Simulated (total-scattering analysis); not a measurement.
# Liquid diethyl ether at different temperatures

Here are two simulated samples of liquid diethyl ether that differ in temperature. The method: classical molecular dynamics, MMFF94 bonds, angles, torsions, charges and radii (Halgren, J. Comput. Chem. 17, 490 (1996)) in harmonic and 12-6 forms. Each curve is an average over some 8 ps.

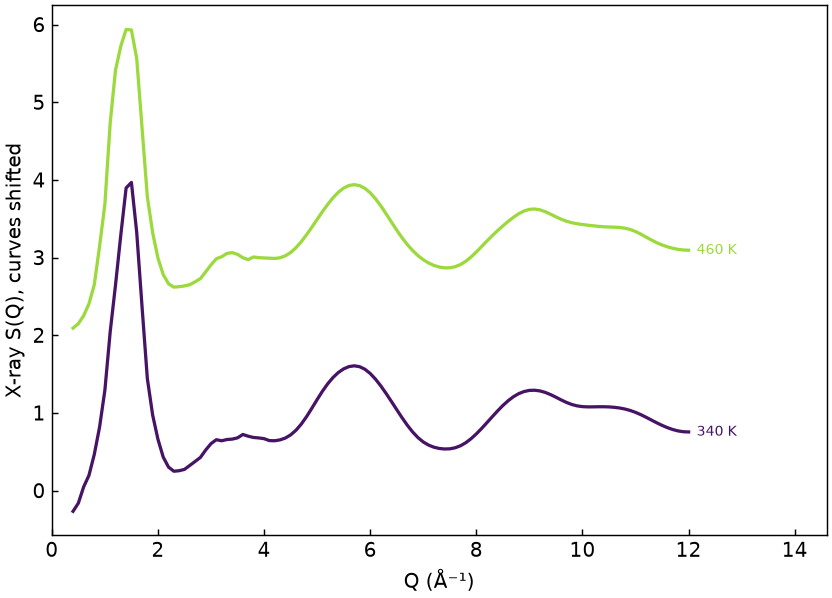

```
temperature (K)  density (g/cm³)  highest peak of S(Q) (Å⁻¹)  S there
            340             0.71                        1.46     4.06
            460             0.71                        1.45     3.66
```

On cooling from 460 to 340 K the highest peak of S(Q) grows from 3.66 to 4.06: the colder the sample, the sharper its local order. The volume was kept fixed, so the density says nothing about thermal expansion. S(Q) may fall below zero in this (Faber–Ziman) form, because a smooth part from the difference between the atoms, ⟨f²⟩ − ⟨f⟩², is taken off first.

Measured cost: 1.7 min on 1 thread of Arm Neoverse V2, shared host (LAMMPS, dynamics of 48300 steps in all, H10C4O, 720 atoms).

[The MMFF94 radii named for the starting cell were scaled by 0.96; in molecules described by MMFF94, hydrogen bound to N, O or S took a small fixed 12-6 site in their place.]
